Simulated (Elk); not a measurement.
# Does RbCrBr3 carry moments in Elk?, part 2 of 2

Wanted: the moments of RbCrBr3 and the energy gained by spin polarisation.

Elk 11.2.3 (patched build); PBE with U = 4.40 eV, J = 0.90 eV on Cr d; all-electron APW+lo, Dirac cores, scalar-relativistic bands.

So far. Step 2 (Order 1, typed as ferro +): After 22 cycles the largest moment stands at 3.42 μB.

### Step 3. Start 2: no spin polarisation

This run holds no moments, which gives a state to set the others against.

elk.in reads:

```
tasks
  0

xctype
  20

rgkmax
  7.0

nempty
  12

swidth
  0.005

epsengy
  1e-05

maxscl
  100

lmaxi
  2

mixtype
  3

mixsdb
  8

sppath
  './'

avec
  8.62668290687 0.00000000000 0.00000000000
  0.00000000000 8.62668290687 0.00000000000
  0.00000000000 0.00000000000 9.69516807280

atoms
  3
  'Rb.in'
  1
  0.5000000000 0.5000000000 0.5000000000   0.000000 0.000000 0.000000
  'Cr.in'
  1
  0.0000000000 0.0000000000 0.0000000000   0.000000 0.000000 0.000000
  'Br.in'
  3
  0.0000000000 0.0000000000 0.5000000000   0.000000 0.000000 0.000000
  0.0000000000 0.5000000000 0.0000000000   0.000000 0.000000 0.000000
  0.5000000000 0.0000000000 0.0000000000   0.000000 0.000000 0.000000

ngridk
  4 4 4

dft+u
  1 1
  2 2 0.161697 0.033074
```

Run with:

```sh
> OMP_NUM_THREADS=4 elk
```

Numbers of over 12 decimals in the logs are rounded to 6 here.

What it wrote:

```text
Warning(gndstate): core states of species 3 leak from the muffin-tin :   0.1544023476E-03
Warning(gndstate): forces or DFT+U at lmaxo under 8 : 6
  [figures from our tests cut]: type lmaxo 8 and lmaxapw 10

--- INFO.OUT ---
┌─────────────────────────┐
│ Elk code version 11.2.3 │
└─────────────────────────┘

All units are atomic (Hartree, Bohr, etc.)

┌─────────────────────────────────────────────────┐
│ Ground-state run starting from atomic densities │
└─────────────────────────────────────────────────┘

Lattice vectors :
   8.626682907       0.000000000       0.000000000
   0.000000000       8.626682907       0.000000000
   0.000000000       0.000000000       9.695168073

Species : 1 (Rb)
 parameters loaded from : Rb.in
 name : rubidium
 nuclear charge    :   -37.00000000
 electronic charge :    37.00000000
 atomic mass :    155798.2686
 muffin-tin radius :    2.600000000
 number of radial points in muffin-tin :   1193
 inner part over the whole radius :   0.9947532429E-02
 number on inner part of muffin-tin    :    847
 approximate nuclear radius :   0.7999050501E-04
 number of mesh points to nuclear radius :    413
 atomic positions (lattice), magnetic fields (Cartesian) :
  1 :   0.00000000  0.00000000  0.00000000    0.00000000  0.00000000  0.00000000

Species : 2 (Cr)
 parameters loaded from : Cr.in
 name : chromium
 nuclear charge    :   -24.00000000
 electronic charge :    24.00000000
 atomic mass :    94783.09202
 muffin-tin radius :    2.131670727
 number of radial points in muffin-tin :    993
 inner part over the whole radius :   0.9896835194E-02
 number on inner part of muffin-tin    :    697
 approximate nuclear radius :   0.6987106690E-04
 number of mesh points to nuclear radius :    331
 atomic positions (lattice), magnetic fields (Cartesian) :
  1 :   0.50000000  0.50000000  0.50000000    0.00000000  0.00000000  0.00000000

Species : 3 (Br)
 parameters loaded from : Br.in
 name : bromine
 nuclear charge    :   -35.00000000
 electronic charge :    35.00000000
 atomic mass :    145656.0816
 muffin-tin radius :    2.131670727
 number of radial points in muffin-tin :    993
 inner part over the whole radius :   0.9964795902E-02
 number on inner part of muffin-tin    :    701
 approximate nuclear radius :   0.7858070945E-04
 number of mesh points to nuclear radius :    346
 atomic positions (lattice), magnetic fields (Cartesian) :
  1 :   0.50000000  0.50000000  0.00000000    0.00000000  0.00000000  0.00000000
  2 :   0.50000000  0.00000000  0.50000000    0.00000000  0.00000000  0.00000000
  3 :   0.00000000  0.50000000  0.50000000    0.00000000  0.00000000  0.00000000

Total number of atoms per unit cell :    5
Total muffin-tin volume :    235.9186057
 ratio of muffin-tin to unit cell volume :   0.3269784877

Spin treatment :
 spin-unpolarised

Number of Bravais lattice symmetries :   16
Number of crystal symmetries         :   16
Crystal has inversion symmetry
Real symmetric eigensolver will be used

k-point grid :      4     4     4
k-point offset :    0.000000000       0.000000000       0.000000000
k-point set is reduced with full crystal symmetry group
Total number of k-points :       18

Muffin-tin radius times maximum |G+k| :    7.000000000
 using average radius
Maximum |G+k| for APW functions       :    3.145591574
Maximum (1/2)|G+k|²                   :    4.947373176
Maximum |G| for potential and density :    12.00000000
Constant for pseudocharge density :    8
 order of it for each species :   15  15  15
 order of it for pair densities of each species (exact exchange by exxq0 0: 15) :   13   9   9
Radial integration step length :    1

G-vector grid sizes :     35    35    40
Number of G-vectors :    21049

Maximum angular momentum used for
 APW functions            :    8
 outer part of muffin-tin :    6
 inner part of muffin-tin :    2

Number of empty states         :     60
Total number of valence states :     98
Total number of core states    :     92

Third-order local-orbitals added for an l without core states : T
Total number of local-orbitals :     91

Exchange-correlation functional :     20     0     0
 Perdew-Burke-Ernzerhof, Phys. Rev. Lett. 77, 3865 (1996)
 gradient requirement :    1
 generalised gradient approximation (GGA)

DFT+U calculation
 fully localised limit (FLL)
 see Phys. Rev. B 52, R5467 (1995)
 species : 2 (Cr), l = 2, U =   0.16169700, J =   0.03307400

Smearing type :    3
 Fermi-Dirac
Smearing width :   0.5000000000E-02
Effective electronic temperature (K) :    1578.875124

Mixing type :    3
 Broyden mixing, J. Phys. A: Math. Gen. 17, L317 (1984)

Kohn-Sham potential initialised from atomic data

┌──────────────────────────────┐
│ Self-consistent loop started │
└──────────────────────────────┘

┌─────────────────┐
│ Loop number : 1 │
└─────────────────┘

Energies :
 Fermi                       :     0.189595
 sum of occupied eigenvalues :     -6909.5888076448
 electron kinetic            :      12144.195299342
 core electron kinetic       :      11299.900853464
 Coulomb                     :     -23571.473527561
 Coulomb potential           :     -18486.587380416
 nuclear-nuclear             :     -1483.1073146136
 electron-nuclear            :     -25718.277420074
 Hartree                     :      3629.9112071266
 Madelung                    :     -14328.179837352
 xc potential                :     -567.19672656993
 exchange                    :     -418.34244640185
 correlation                 :     -8.131344
 DFT+U                       :     0.81726020557331E-01
 electron entropic           :    -0.10432094752174E-01
 total energy                :     -11853.680725138

Density of states at Fermi energy :    127.9294894
 (states/Hartree/unit cell)

Estimated indirect band gap :   0.1454232860E-02
 from k-point 3 to k-point 13
Estimated direct band gap   :   0.6072799129E-02
 at k-point 16

Charges :
 core                        :    92.00000000
 valence                     :    74.00000000
 interstitial                :    10.28689092
 muffin-tins (core leakage)
  species : 1 (Rb)
   atom 1                    :    35.41393663     (  0.9330874994E-04)
  species : 2 (Cr)
   atom 1                    :    21.68953910     ( -0.2161600108E-06)
  species : 3 (Br)
   atom 1                    :    32.81670375     (  0.1532943773E-03)
   atom 2                    :    32.89646480     (  0.1545386291E-03)
   atom 3                    :    32.89646480     (  0.1545386291E-03)
 total in muffin-tins        :    155.7131091
 total calculated charge     :    165.9990081
 total charge                :    166.0000000
 error                       :   0.9919152388E-03

[... earlier loops left out ...]

┌──────────────────┐
│ Loop number : 24 │
└──────────────────┘

Energies :
 Fermi                       :     0.266953
 sum of occupied eigenvalues :     -6888.5955093510
 electron kinetic            :      12148.503499503
 core electron kinetic       :      11298.328694410
 Coulomb                     :     -23573.928705358
 Coulomb potential           :     -18481.532105338
 nuclear-nuclear             :     -1483.1073146136
 electron-nuclear            :     -25728.112786206
 Hartree                     :      3637.2913954614
 Madelung                    :     -14333.162652689
 xc potential                :     -555.56690351606
 exchange                    :     -418.79227918817
 correlation                 :     -8.128198
 DFT+U                       :     0.127446
 electron entropic           :    -0.82933705293635E-02
 total energy                :     -11852.226529997

Density of states at Fermi energy :    93.28464566
 (states/Hartree/unit cell)

Estimated indirect band gap :   0.1355960791E-01
 from k-point 16 to k-point 15
Estimated direct band gap   :   0.1635112183E-01
 at k-point 17

Charges :
 core                        :    92.00000000
 valence                     :    74.00000000
 interstitial                :    9.850372464
 muffin-tins (core leakage)
  species : 1 (Rb)
   atom 1                    :    35.45380550     (  0.9334863236E-04)
  species : 2 (Cr)
   atom 1                    :    22.26992821     ( -0.2161788775E-06)
  species : 3 (Br)
   atom 1                    :    32.76728373     (  0.1534856366E-03)
   atom 2                    :    32.82930504     (  0.1544023476E-03)
   atom 3                    :    32.82930504     (  0.1544023476E-03)
 total in muffin-tins        :    156.1496275
 total calculated charge     :    165.9990267
 total charge                :    166.0000000
 error                       :   0.9732761881E-03

┌──────────────────────────────┐
│ Self-consistent loop stopped │
└──────────────────────────────┘

Warning : core states of species 3 leak from the muffin-tin :   0.1544023476E-03

Warning : forces or DFT+U at lmaxo under 8 : 6

Wrote STATE.OUT
```

Run time: 66 s. Hardware: 4 threads of Arm Neoverse V1, shared host; peak memory 0.35 GiB.

This step gave:

| Quantity | Value |
| --- | --- |
| density of states at the Fermi level | 3.428 states/eV/cell |
| final state | non-magnetic (no spin polarisation) |

It lies 2577 meV a seeded atom over the first start.

### Step 4. Energies of the orders

These are free energies at a smearing of 0.136 eV, so its entropy term is in the differences. They are divided by the number of seeded atoms, so that cells of unlike size compare.

Orders:

```
               start    final state  typed order kept  energy over the lowest (meV a seeded atom)  largest sphere moment (μB)  net moment (μB a primitive cell)  DOS at the Fermi level (states/eV a primitive cell)  mesh matched  CPU time (s)
             ferro +  ferromagnetic               yes                                           0                       3.418                                 4                                               0.4162           yes         663.8
no spin polarisation   non-magnetic                 -                                        2577                           0                                 0                                                3.428           yes         233.8
```

### Step 5. The lowest state with spin–orbit coupling

Orbital moments arise only with spin–orbit coupling, and measured moments hold them.

The run goes on from the saved lowest state, with the moments along the z axis of the cell.

elk.in, as its differences from that of step 3:

```diff
@@ -1,3 +1,4 @@
 tasks
-  0
+  1
+  15
 
@@ -15,2 +16,5 @@
 
+reducebf
+  0.6
+
 epsengy
@@ -22,3 +26,3 @@
 lmaxi
-  2
+  3
 
@@ -29,2 +33,11 @@
   8
+
+spinpol
+  .true.
+
+spinorb
+  .true.
+
+cmagz
+  .true.
 
@@ -45,3 +58,3 @@
   1
-  0.0000000000 0.0000000000 0.0000000000   0.000000 0.000000 0.000000
+  0.0000000000 0.0000000000 0.0000000000   0.000000 0.000000 -0.000225
   'Br.in'
```

Run with:

```sh
> OMP_NUM_THREADS=4 elk
```

What it wrote:

```text
Warning(gndstate): core states of species 3 leak from the muffin-tin :   0.1550128408E-03
Warning(gndstate): forces or DFT+U at lmaxo under 8 : 6
  [figures from our tests cut]: type lmaxo 8 and lmaxapw 10
Warning(chksvso): spin-orbit splittings by the second variation are low [figures from our tests cut]: local-orbitals by j (lorbdm 7 and 8, zora) mend levels alone

--- INFO.OUT ---
┌─────────────────────────┐
│ Elk code version 11.2.3 │
└─────────────────────────┘

All units are atomic (Hartree, Bohr, etc.)

┌──────────────────────────────────────────┐
│ Ground-state run resuming from STATE.OUT │
└──────────────────────────────────────────┘

Lattice vectors :
   8.626682907       0.000000000       0.000000000
   0.000000000       8.626682907       0.000000000
   0.000000000       0.000000000       9.695168073

Species : 1 (Rb)
 parameters loaded from : Rb.in
 name : rubidium
 nuclear charge    :   -37.00000000
 electronic charge :    37.00000000
 atomic mass :    155798.2686
 muffin-tin radius :    2.600000000
 number of radial points in muffin-tin :   1193
 inner part over the whole radius :   0.9947532429E-02
 number on inner part of muffin-tin    :    847
 approximate nuclear radius :   0.7999050501E-04
 number of mesh points to nuclear radius :    413
 atomic positions (lattice), magnetic fields (Cartesian) :
  1 :   0.00000000  0.00000000  0.00000000    0.00000000  0.00000000  0.00000000

Species : 2 (Cr)
 parameters loaded from : Cr.in
 name : chromium
 nuclear charge    :   -24.00000000
 electronic charge :    24.00000000
 atomic mass :    94783.09202
 muffin-tin radius :    2.131670727
 number of radial points in muffin-tin :    993
 inner part over the whole radius :   0.9896835194E-02
 number on inner part of muffin-tin    :    697
 approximate nuclear radius :   0.6987106690E-04
 number of mesh points to nuclear radius :    331
 atomic positions (lattice), magnetic fields (Cartesian) :
  1 :   0.50000000  0.50000000  0.50000000    0.00000000  0.00000000  0.00000000

Species : 3 (Br)
 parameters loaded from : Br.in
 name : bromine
 nuclear charge    :   -35.00000000
 electronic charge :    35.00000000
 atomic mass :    145656.0816
 muffin-tin radius :    2.131670727
 number of radial points in muffin-tin :    993
 inner part over the whole radius :   0.9964795902E-02
 number on inner part of muffin-tin    :    701
 approximate nuclear radius :   0.7858070945E-04
 number of mesh points to nuclear radius :    346
 atomic positions (lattice), magnetic fields (Cartesian) :
  1 :   0.50000000  0.50000000  0.00000000    0.00000000  0.00000000  0.00000000
  2 :   0.50000000  0.00000000  0.50000000    0.00000000  0.00000000  0.00000000
  3 :   0.00000000  0.50000000  0.50000000    0.00000000  0.00000000  0.00000000

Total number of atoms per unit cell :    5
Total muffin-tin volume :    235.9186057
 ratio of muffin-tin to unit cell volume :   0.3269784877

Spin treatment :
 spin-polarised
 spin-orbit coupling
 global magnetic field (Cartesian) :    0.000000000       0.000000000       0.000000000
 collinear magnetisation in z-direction

Number of Bravais lattice symmetries :   16
Number of crystal symmetries         :    8
Crystal has inversion symmetry
Real symmetric eigensolver will be used

k-point grid :      4     4     4
k-point offset :    0.000000000       0.000000000       0.000000000
k-point set is reduced with full crystal symmetry group
Total number of k-points :       18

Muffin-tin radius times maximum |G+k| :    7.000000000
 using average radius
Maximum |G+k| for APW functions       :    3.145591574
Maximum (1/2)|G+k|²                   :    4.947373176
Maximum |G| for potential and density :    12.00000000
Constant for pseudocharge density :    8
 order of it for each species :   15  15  15
 order of it for pair densities of each species (exact exchange by exxq0 0: 15) :   13   9   9
Radial integration step length :    1

G-vector grid sizes :     35    35    40
Number of G-vectors :    21049

Maximum angular momentum used for
 APW functions            :    8
 outer part of muffin-tin :    6
 inner part of muffin-tin :    3

Number of empty states         :     60
Total number of valence states :    196
Total number of core states    :     92

Third-order local-orbitals added for an l without core states : T
Total number of local-orbitals :     91

Exchange-correlation functional :     20     0     0
 Perdew-Burke-Ernzerhof, Phys. Rev. Lett. 77, 3865 (1996)
 gradient requirement :    1
 generalised gradient approximation (GGA)

DFT+U calculation
 fully localised limit (FLL)
 see Phys. Rev. B 52, R5467 (1995)
 species : 2 (Cr), l = 2, U =   0.16169700, J =   0.03307400

Smearing type :    3
 Fermi-Dirac
Smearing width :   0.5000000000E-02
Effective electronic temperature (K) :    1578.875124

Mixing type :    3
 Broyden mixing, J. Phys. A: Math. Gen. 17, L317 (1984)

Potential read in from STATE.OUT

┌──────────────────────────────┐
│ Self-consistent loop started │
└──────────────────────────────┘

[... earlier loops left out ...]

┌──────────────────┐
│ Loop number : 15 │
└──────────────────┘

Energies :
 Fermi                       :     0.287454
 sum of occupied eigenvalues :     -6887.4539397833
 electron kinetic            :      12148.991668461
 core electron kinetic       :      11298.288930003
 Coulomb                     :     -23574.394511588
 Coulomb potential           :     -18480.629496495
 nuclear-nuclear             :     -1483.1073146136
 electron-nuclear            :     -25729.977981020
 Hartree                     :      3638.6907840460
 Madelung                    :     -14334.079763340
 xc potential                :     -555.56987126340
 xc effective B-field        :    -0.246240
 external B-field            :      0.000000
 exchange                    :     -418.99270577611
 correlation                 :     -8.113202
 DFT+U                       :     0.185661
 electron entropic           :    -0.99755810551214E-03
 total energy                :     -11852.324088344
 (external B-field energy excluded from total)

Density of states at Fermi energy :    11.34856933
 (states/Hartree/unit cell)

Estimated indirect band gap :   0.1080412409E-01
 from k-point 2 to k-point 3
Estimated direct band gap   :   0.4252567132E-01
 at k-point 8

Charges :
 core                        :    92.00000000
 valence                     :    74.00000000
 interstitial                :    9.729795396
 muffin-tins (core leakage)
  species : 1 (Rb)
   atom 1                    :    35.45471013     (  0.9337753316E-04)
  species : 2 (Cr)
   atom 1                    :    22.31687628     ( -0.2161686528E-06)
  species : 3 (Br)
   atom 1                    :    32.77788542     (  0.1537324626E-03)
   atom 2                    :    32.86036639     (  0.1550128408E-03)
   atom 3                    :    32.86036639     (  0.1550128408E-03)
 total in muffin-tins        :    156.2702046
 total calculated charge     :    165.9993066
 total charge                :    166.0000000
 error                       :   0.6934302133E-03

Moments :
 interstitial                :   0.5126030981
 muffin-tins
  species : 1 (Rb)
   atom 1                    :   0.4010450449E-02
  species : 2 (Cr)
   atom 1                    :    3.417229651
  species : 3 (Br)
   atom 1                    :   0.1291315270E-01
   atom 2                    :   0.2587655506E-01
   atom 3                    :   0.2587655506E-01
 total in muffin-tins        :    3.485906364
 total moment                :    3.998509463

┌──────────────────────────────┐
│ Self-consistent loop stopped │
└──────────────────────────────┘

Warning : core states of species 3 leak from the muffin-tin :   0.1550128408E-03

Warning : forces or DFT+U at lmaxo under 8 : 6

Wrote STATE.OUT
```

It took 3.8 min on 4 threads; peak memory 0.56 GiB; 14 min of CPU time.

Spin moment in the muffin-tin sphere by atom:

```
atom  spin moment in the muffin-tin sphere (μB)
 Rb1                                       0.00
 Cr2                                       3.42
 Br3                                       0.01
 Br4                                       0.03
 Br5                                       0.03
```

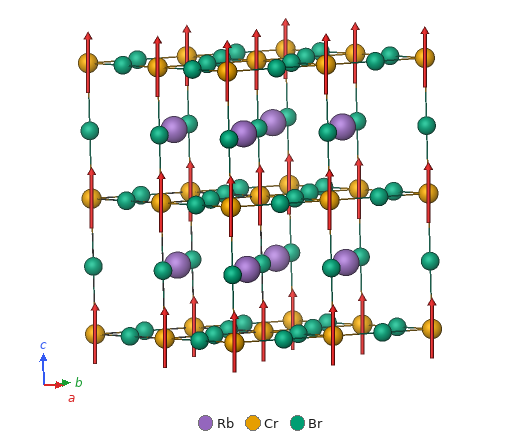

Spin moment in the muffin-tin sphere as arrows, the longest 3.42 μB. Up and down stand for the sign. Arrows give size and sign along the axis of quantisation, drawn up and down the page. 2×2×2 cells are drawn. Some periodic images of atoms are drawn too.

This step gave:

| Item | Value |
| --- | --- |
| density of states at the Fermi level | 0.4171 states/eV/cell |
| moment between the spheres | 0.5126 μB |
| magnetization | 3.999 μB |
| final state | ferromagnetic |

Orbital moment <L> in the sphere by atom:

```
atom  x (μB)  y (μB)   z (μB)    size
 Rb1  0.0000  0.0000  -0.0001  0.0001
 Cr2  0.0000  0.0000   0.0056  0.0056
 Br3  0.0000  0.0000   0.0006  0.0006
 Br4  0.0000  0.0000  -0.0015  0.0015
 Br5  0.0000  0.0000  -0.0015  0.0015
```

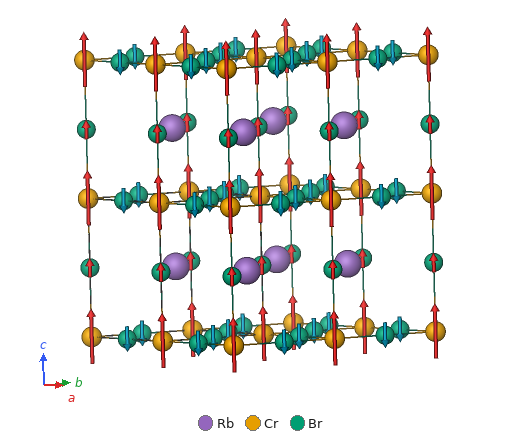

Orbital moment <L> in the sphere as arrows, the longest 0.0056 μB. Each arrow also spans its atom, so small moments look longer than they are. The two directions have two colours. 2×2×2 cells are drawn. Some periodic images of atoms are drawn too.

### Step 6. What came out

```
lower run                                                            : with moments
largest site moment                                                  : 3.42 μB
run without spin seeds, over the lowest                              : 2577 meV a seeded atom
with spin–orbit coupling: largest spin moment and its orbital moment : 3.42 and 0.00557 μB
```

**Reading.** The crystal holds moments, up to 3.42 μB, and gains 2577 meV a seeded atom by them. Under a U a spinless open shell is left with part-filled orbitals, which the U penalises, so its energy is no clean measure of what the moments gain. The orbital moment is almost quenched. No antiferromagnetic order was tried, so the session says nothing on how the moments order. With a GGA and lmaxo under 10 this build's totals carry angular errors that reach some ten meV an atom in oxides, so smaller differences are in doubt.

[Logs and program files are shortened in this print: banners, set-up blocks, solver, clock and traceback lines can be left out without a mark of their own.]

[Logs are printed without paths, hosts, clocks, repeated set-up lines and the standing remarks that a program may print on its own settings, such as how far it seeks lower states.]

[Hosts, paths, dates, database ids (printed as entryN), source tags and the programs' standing remarks are cut or masked in the printed files.]

[Where a cell is said to come from a database of computed structures, the database is the Materials Project.]
